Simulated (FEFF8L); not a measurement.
# Fine structure above the Ta L₃ edge of TaNiTe₅

TaNiTe₅ in the orthorhombic space group Cmcm, with a = 3.707 Å, b = 13.896 Å and c = 15.126 Å. The EXAFS of the Ta atoms was computed with FEFF from the structure: scattering paths within 5.9 Å, amplitude factor 1. Left: the oscillations, weighted by k². Right: the size of their Fourier transform over k from 3 to 14.5 1/Å. Ticks at the foot mark the neighbours' distances.

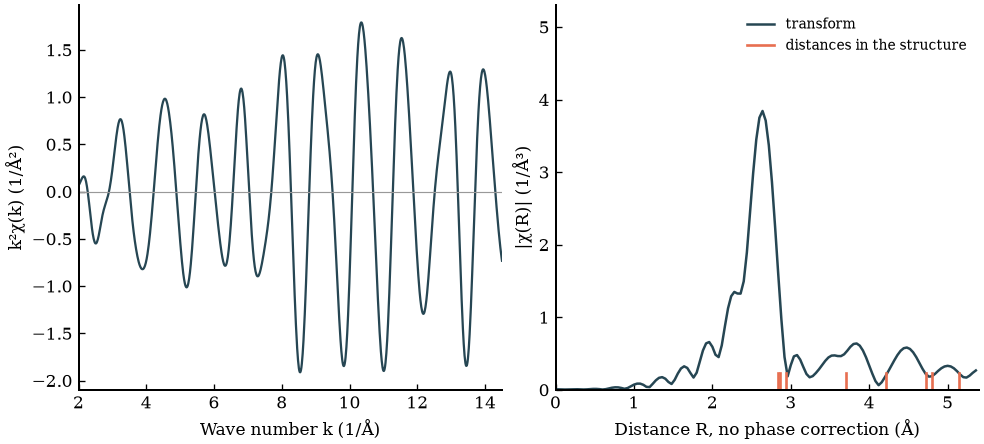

The nearest neighbours are eight Te at 2.83 to 2.94 Å, two Ta at 3.71 Å, four Ni at 4.21 Å and five Te at 4.73 to 4.80 Å. The transform's peaks needn't stand at these distances: no phase correction is made, shells interfere, scattering over several neighbours adds peaks of its own, and a heavy neighbour alone can give two peaks. The highest peak lies at 2.64 Å. The curves are for 10 K; the thermal damping follows a Debye model with 170 K, an assumed value. As all pairs share one Debye temperature, stiff bonds come out too soft and soft ones too stiff. The cell comes from a calculation, not from diffraction.

Measured cost of this study's runs, whether or not they are used above (FEFF8L, TaNiTe5, core hole full), all on 1 thread of Intel Xeon Platinum 8488C (Sapphire Rapids), shared host:

| run | wall time |
| --- | --- |
| EXAFS paths | 7.5 s |
| EXAFS from stored paths | 0.07 s |

Each time is that of one step. Some steps read the files of earlier runs, which need not all be listed here.
